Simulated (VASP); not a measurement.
Geometry relaxation of HfN (part 1 of 2)

- system: HfN (Fm-3m, 2 atoms in the cell)
- method: Kohn-Sham DFT of a periodic cell, r2SCAN with rVV10, VASP PAW PBE potentials, recommended, no spin polarisation (VASP 6.6.1)

The structure derives from an entry of the Crystallography Open Database.

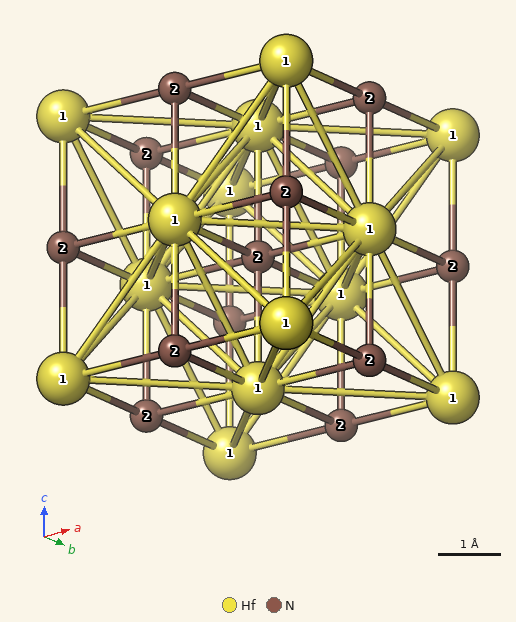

*The starting structure (ball-and-stick view of the cell 4 times as large as that of the calculation, set on its symmetry axes, seen at an oblique angle; atoms are numbered from 1 in the order of the input).*

Near neighbours in the crystal (not all of them lie inside the picture): Hf has 12 Hf at 3.19 Å and 6 N at 2.26 Å; N has 6 Hf at 2.26 Å.

INCAR
```
ALGO     = Normal         # electronic algorithm
BPARAM   = 11.95        
CPARAM   = 0.0093       
EDIFF    = 1E-7           # SCF threshold, eV
EDIFFG   = -0.002         # ionic threshold
ENCUT    = 520            # plane-wave cutoff, eV
IBRION   = 2              # ionic algorithm
ISIF     = 3              # what is computed and relaxed
ISMEAR   = 0              # smearing method
IVDW_NL  = 2            
LASPH    = T              # aspherical terms in the spheres
LCHARG   = F              # write CHGCAR
LMIXTAU  = T            
LREAL    = F              # projectors in reciprocal space
LUSE_VDW = T            
LWAVE    = F              # write WAVECAR
METAGGA  = R2SCAN         # meta-GGA
NELM     = 80             # most SCF steps
NSW      = 80             # ionic steps
PREC     = Accurate       # precision mode
SIGMA    = 0.02           # smearing width, eV
```

KPOINTS
```
k-points
0
Gamma
  12 12 12
```

POSCAR
```
HfN
1.0
    0.0000000000      2.2560000000      2.2560000000
    2.2560000000      0.0000000000      2.2560000000
    2.2560000000      2.2560000000      0.0000000000
Hf N
1 1
Direct
    0.0000000000      0.0000000000      0.0000000000
    0.5000000000      0.5000000000      0.5000000000
```

Machine: 1 thread of Intel Xeon (Sapphire Rapids), 64 GiB of memory available, shared host.

Command:
```bash
cat potpaw_PBE.64/Hf_pv/POTCAR potpaw_PBE.64/N/POTCAR > POTCAR
mpirun -np 1 vasp_std > vasp.out
```

OSZICAR
```
N       E                     dE             d eps       ncg     rms          rms(c)
DAV:   1    -0.656542214630E+00   -0.65654E+00   -0.86418E+03  1584   0.133E+03
DAV:   2    -0.626583013793E+02   -0.62002E+02   -0.59166E+02  2035   0.263E+02
DAV:   3    -0.649233186775E+02   -0.22650E+01   -0.22331E+01  2092   0.437E+01
DAV:   4    -0.649464318888E+02   -0.23113E-01   -0.22951E-01  1890   0.401E+00
DAV:   5    -0.649469555696E+02   -0.52368E-03   -0.52303E-03  2088   0.427E-01    0.537E+01
DAV:   6    -0.574219936902E+02    0.75250E+01   -0.10498E+01  1868   0.272E+01    0.387E+01
DAV:   7    -0.587739689535E+02   -0.13520E+01   -0.86325E-01  1882   0.955E+00    0.235E+01
DAV:   8    -0.559519891077E+02    0.28220E+01   -0.62915E-01  1800   0.925E+00    0.857E+00
DAV:   9    -0.579468857132E+02   -0.19949E+01   -0.71868E-01  1791   0.966E+00    0.347E+00
DAV:  10    -0.580403459960E+02   -0.93460E-01   -0.29279E-01  1853   0.506E+00    0.244E+00
DAV:  11    -0.580176838569E+02    0.22662E-01   -0.28311E-02  1799   0.173E+00    0.119E+00
DAV:  12    -0.580184714120E+02   -0.78756E-03   -0.13339E-02  1898   0.794E-01    0.568E-01
DAV:  13    -0.580193054242E+02   -0.83401E-03   -0.31572E-03  1937   0.480E-01    0.650E-02
DAV:  14    -0.580191916126E+02    0.11381E-03   -0.16628E-04  2050   0.141E-01    0.308E-02
DAV:  15    -0.580191705801E+02    0.21032E-04   -0.31715E-05  1785   0.754E-02    0.228E-02
DAV:  16    -0.580192148816E+02   -0.44301E-04   -0.26811E-05  1788   0.567E-02    0.144E-02
DAV:  17    -0.580191868852E+02    0.27996E-04   -0.46155E-06  1989   0.305E-02    0.101E-02
DAV:  18    -0.580191899551E+02   -0.30699E-05   -0.53574E-07  1761   0.738E-03    0.640E-03
DAV:  19    -0.580191876922E+02    0.22629E-05   -0.86924E-07  1996   0.714E-03    0.480E-03
DAV:  20    -0.580191896063E+02   -0.19140E-05   -0.15468E-07  1155   0.386E-03    0.224E-03
DAV:  21    -0.580191879114E+02    0.16949E-05   -0.65162E-08   912   0.283E-03    0.354E-04
DAV:  22    -0.580191883910E+02   -0.47959E-06   -0.61051E-09   879   0.885E-04    0.793E-05
DAV:  23    -0.580191882757E+02    0.11524E-06   -0.74860E-10   894   0.258E-04    0.641E-05
DAV:  24    -0.580191885303E+02   -0.25459E-06   -0.40401E-10   873   0.236E-04    0.105E-04
DAV:  25    -0.580191884584E+02    0.71882E-07   -0.48525E-10   867   0.235E-04
   1 F= -.58019188E+02 E0= -.58019188E+02  d E =-.580192E+02
       N       E                     dE             d eps       ncg     rms          rms(c)
DAV:   1    -0.580294111453E+02   -0.10223E-01   -0.36094E-01  1584   0.627E+00    0.218E+00
DAV:   2    -0.580188759983E+02    0.10535E-01   -0.23272E-02  1641   0.145E+00    0.766E-01
DAV:   3    -0.580172973652E+02    0.15786E-02   -0.61969E-03  1766   0.770E-01    0.784E-01
DAV:   4    -0.580171315770E+02    0.16579E-03   -0.73131E-04  1840   0.290E-01    0.466E-01
DAV:   5    -0.580170882048E+02    0.43372E-04   -0.36453E-04  1960   0.171E-01    0.820E-02
DAV:   6    -0.580171071280E+02   -0.18923E-04   -0.17057E-04  1710   0.163E-01    0.418E-02
DAV:   7    -0.580171562681E+02   -0.49140E-04   -0.17349E-05  1718   0.486E-02    0.642E-03
DAV:   8    -0.580171429143E+02    0.13354E-04   -0.25995E-06  1853   0.191E-02    0.101E-02
DAV:   9    -0.580171538591E+02   -0.10945E-04   -0.14532E-06  1704   0.139E-02    0.780E-04
DAV:  10    -0.580171494440E+02    0.44150E-05   -0.10756E-07  1120   0.501E-03    0.890E-04
DAV:  11    -0.580171494498E+02   -0.57594E-08   -0.40422E-09   867   0.765E-04
   2 F= -.58017149E+02 E0= -.58017149E+02  d E =0.203901E-02
       N       E                     dE             d eps       ncg     rms          rms(c)
DAV:   1    -0.580253390391E+02   -0.81896E-02   -0.17185E-01  1584   0.432E+00    0.150E+00
DAV:   2    -0.580204785422E+02    0.48605E-02   -0.11342E-02  1620   0.100E+00    0.528E-01
DAV:   3    -0.580196953100E+02    0.78323E-03   -0.30119E-03  1760   0.531E-01    0.548E-01
DAV:   4    -0.580196986300E+02   -0.33200E-05   -0.36128E-04  1813   0.201E-01    0.326E-01
DAV:   5    -0.580195825700E+02    0.11606E-03   -0.19569E-04  1939   0.123E-01    0.526E-02
DAV:   6    -0.580197286179E+02   -0.14605E-03   -0.89521E-05  1713   0.117E-01    0.336E-02
DAV:   7    -0.580197144813E+02    0.14137E-04   -0.92324E-06  1709   0.352E-02    0.470E-03
DAV:   8    -0.580197232658E+02   -0.87846E-05   -0.12647E-06  1827   0.133E-02    0.762E-03
DAV:   9    -0.580197163399E+02    0.69260E-05   -0.78568E-07  1677   0.100E-02    0.560E-04
DAV:  10    -0.580197195653E+02   -0.32255E-05   -0.54834E-08   879   0.357E-03    0.610E-04
DAV:  11    -0.580197195411E+02    0.24287E-07   -0.24371E-09   834   0.591E-04
   3 F= -.58019720E+02 E0= -.58019719E+02  d E =-.531083E-03
       N       E                     dE             d eps       ncg     rms          rms(c)
DAV:   1    -0.580197256386E+02   -0.60732E-05   -0.12341E-04  1584   0.116E-01    0.397E-02
DAV:   2    -0.580197188997E+02    0.67388E-05   -0.81073E-06  1626   0.268E-02    0.139E-02
DAV:   3    -0.580197202422E+02   -0.13424E-05   -0.21372E-06  1766   0.142E-02    0.144E-02
DAV:   4    -0.580197184343E+02    0.18079E-05   -0.25984E-07  1731   0.544E-03    0.861E-03
DAV:   5    -0.580197201897E+02   -0.17555E-05   -0.12381E-07   978   0.339E-03    0.168E-03
DAV:   6    -0.580197175979E+02    0.25918E-05   -0.73528E-08   831   0.348E-03    0.790E-04
DAV:   7    -0.580197184065E+02   -0.80853E-06   -0.68226E-09   816   0.932E-04    0.318E-04
DAV:   8    -0.580197179148E+02    0.49169E-06   -0.24183E-09   813   0.531E-04    0.118E-04
DAV:   9    -0.580197183178E+02   -0.40302E-06   -0.10376E-09   816   0.449E-04    0.659E-05
DAV:  10    -0.580197181383E+02    0.17945E-06   -0.35957E-10   819   0.209E-04    0.473E-05
DAV:  11    -0.580197181950E+02   -0.56652E-07   -0.64904E-11   816   0.892E-05
   4 F= -.58019718E+02 E0= -.58019718E+02  d E =-.529737E-03
```

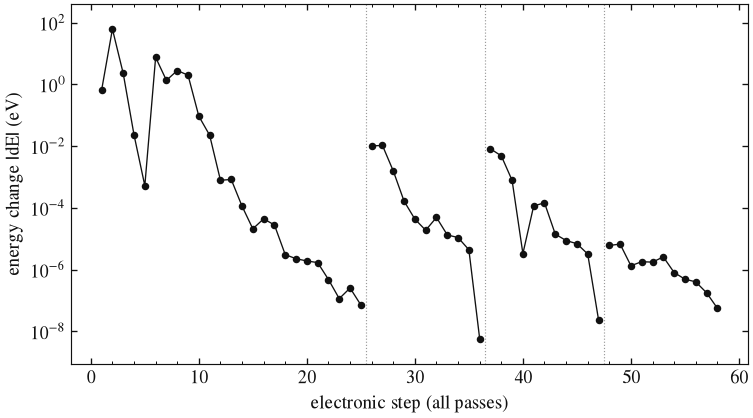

*Convergence of the self-consistent field: energy change |dE| against the electronic step. Each stretch between dotted lines is the SCF of one geometry step of a relaxation.*

The 4 ionic steps take 11 to 25 electronic steps each. The density is held fixed in the first few steps, and dE rises again when its update begins.

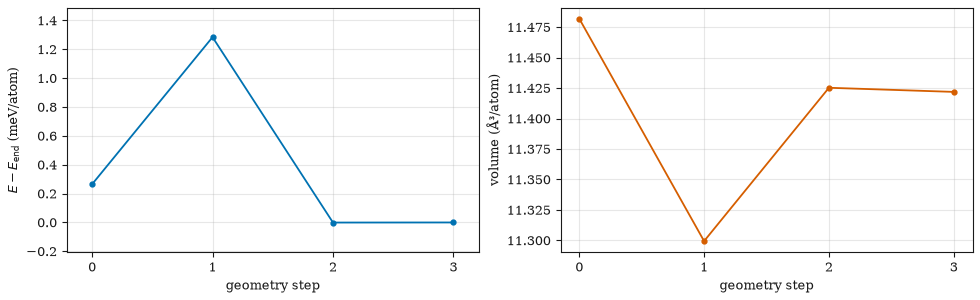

*Progress of the relaxation, step by step (steps are counted from 0).*

The atoms keep their places relative to the cell (all moves are under 0.005 Å). The energy falls by 0.3 meV per atom in 3 geometry steps. All forces vanish by symmetry, so only the cell relaxes.

Parts of OUTCAR
```
BPARAM = 11.95
   EDIFF = 1E-7
   EDIFFG = -0.002
   ENCUT = 520
   IBRION = 2
   ISIF = 3
   ISMEAR = 0
   IVDW_NL = 2
   LASPH = T
   LREAL = F
   METAGGA = R2SCAN
   NELM = 80
   NSW = 80
   PREC = Accurate

 ion  position               nearest neighbor table
   1  0.000  0.000  0.000-   2 2.26   2 2.26   2 2.26   2 2.26   2 2.26   2 2.26
   2  0.500  0.500  0.500-   1 2.26   1 2.26   1 2.26   1 2.26   1 2.26   1 2.26

  LATTYP: Found a face centered cubic cell.
 ALAT       =     4.5120000000

  Lattice vectors:

 A1 = (   0.0000000000,   2.2560000000,   2.2560000000)
 A2 = (   2.2560000000,   0.0000000000,   2.2560000000)
 A3 = (   2.2560000000,   2.2560000000,   0.0000000000)

Analysis of symmetry for initial positions (statically):
=====================================================================
 Subroutine PRICEL returns:
 Original cell was already a primitive cell.

 Routine SETGRP: Setting up the symmetry group for a
 face centered cubic supercell.

 Subroutine GETGRP returns: Found 48 space group operations
 (whereof 48 operations were pure point group operations)
 out of a pool of 48 trial point group operations.

The static configuration has the point symmetry O_h .

Analysis of symmetry for dynamics (positions and initial velocities):
=====================================================================
 Subroutine PRICEL returns:
 Original cell was already a primitive cell.

 Routine SETGRP: Setting up the symmetry group for a
 face centered cubic supercell.

 Subroutine GETGRP returns: Found 48 space group operations
 (whereof 48 operations were pure point group operations)
 out of a pool of 48 trial point group operations.

The dynamic configuration has the point symmetry O_h .

 Subroutine INISYM returns: Found 48 space group operations
 (whereof 48 operations are pure point group operations),
 and found     1 'primitive' translations

----------------------------------------------------------------------------------------

                                     Primitive cell

  volume of cell :      22.9640

  direct lattice vectors                    reciprocal lattice vectors
     0.000000000  2.256000000  2.256000000    -0.221631206  0.221631206  0.221631206
     2.256000000  0.000000000  2.256000000     0.221631206 -0.221631206  0.221631206
     2.256000000  2.256000000  0.000000000     0.221631206  0.221631206 -0.221631206

  length of vectors
     3.190465797  3.190465797  3.190465797     0.383876509  0.383876509  0.383876509

  position of ions in fractional coordinates (direct lattice)
     0.000000000  0.000000000  0.000000000
     0.500000000  0.500000000  0.500000000

  ion indices of the primitive-cell ions
   primitive index   ion index
                 1           1
                 2           2

----------------------------------------------------------------------------------------

 KPOINTS: k-points

Automatic generation of k-mesh.
 Grid dimensions read from file:
 generate k-points for:   12   12   12

 Generating k-lattice:

  Cartesian coordinates                     Fractional coordinates (reciprocal lattice)
    -0.018469267  0.018469267  0.018469267     0.083333333  0.000000000  0.000000000
     0.018469267 -0.018469267  0.018469267     0.000000000  0.083333333  0.000000000
     0.018469267  0.018469267 -0.018469267     0.000000000  0.000000000  0.083333333

  Length of vectors
     0.031989709  0.031989709  0.031989709

  Shift w.r.t. Gamma in fractional coordinates (k-lattice)
     0.000000000  0.000000000  0.000000000

 Subroutine IBZKPT returns following result:
 ===========================================

 Found     72 irreducible k-points:

 Following reciprocal coordinates:
            Coordinates               Weight
  0.000000  0.000000  0.000000      1.000000
  0.083333  0.000000  0.000000      8.000000
  0.166667  0.000000  0.000000      8.000000
  0.250000  0.000000  0.000000      8.000000
  0.333333  0.000000  0.000000      8.000000
  0.416667  0.000000  0.000000      8.000000
  0.500000  0.000000  0.000000      4.000000
  0.083333  0.083333  0.000000      6.000000
  0.166667  0.083333  0.000000     24.000000
  0.250000  0.083333  0.000000     24.000000
  0.333333  0.083333  0.000000     24.000000
  0.416667  0.083333  0.000000     24.000000
  0.500000  0.083333  0.000000     24.000000
 -0.416667  0.083333  0.000000     24.000000
 -0.333333  0.083333  0.000000     24.000000
 -0.250000  0.083333  0.000000     24.000000
 -0.166667  0.083333  0.000000     24.000000
 -0.083333  0.083333  0.000000     12.000000
  0.166667  0.166667  0.000000      6.000000
  0.250000  0.166667  0.000000     24.000000
  0.333333  0.166667  0.000000     24.000000
  0.416667  0.166667  0.000000     24.000000
  0.500000  0.166667  0.000000     24.000000
 -0.416667  0.166667  0.000000     24.000000
 [... further k-points ...]
```

The VASP run behind this (2 atoms in its input) needed 4.4 min on one MPI rank of Intel Xeon Platinum 8488C (Sapphire Rapids). The machine was shared with other jobs.
